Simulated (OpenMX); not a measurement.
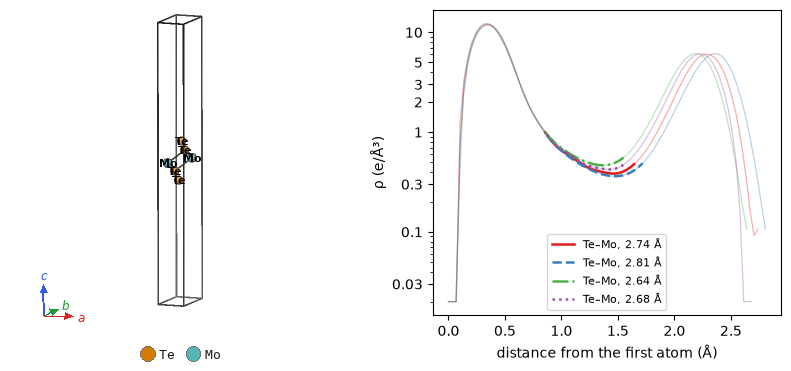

Figure. Te₂Mo. Valence charge density (pseudo) along straight lines between neighbouring atoms. Thin, pale parts lie inside the atomic spheres. The structure is drawn too.

Space group P1; a structure from a database of computed crystals, not necessarily the ambient phase; changed on purpose from its base cell (atoms moved at random by about 0.05 A); not relaxed (largest force 1.2 eV/Å).

Method: Kohn-Sham DFT of a periodic cell, PBE, OpenMX 2013 PBE set in OpenMX.

In a pseudopotential calculation such maps are meaningful between the atoms, not at the nuclei.

Compare the contacts.

Answer. Te–Mo (2.74 Å): ρ is about 0.4 e/Å³ halfway.
Te–Mo (2.81 Å): ρ at the midpoint is about 0.37 e/Å³.
Te–Mo (2.64 Å): the density is about 0.47 e/Å³ at the midpoint.
Te–Mo (2.68 Å): ρ is about 0.43 e/Å³ halfway.

The PBE single point behind this (6 atoms in its input) took 9.7 min (wall time) on one thread of Arm Neoverse N1. Command: `openmx Te2Mo.dat -nt 1 > Te2Mo.std`. The host was shared, so the time is rough.
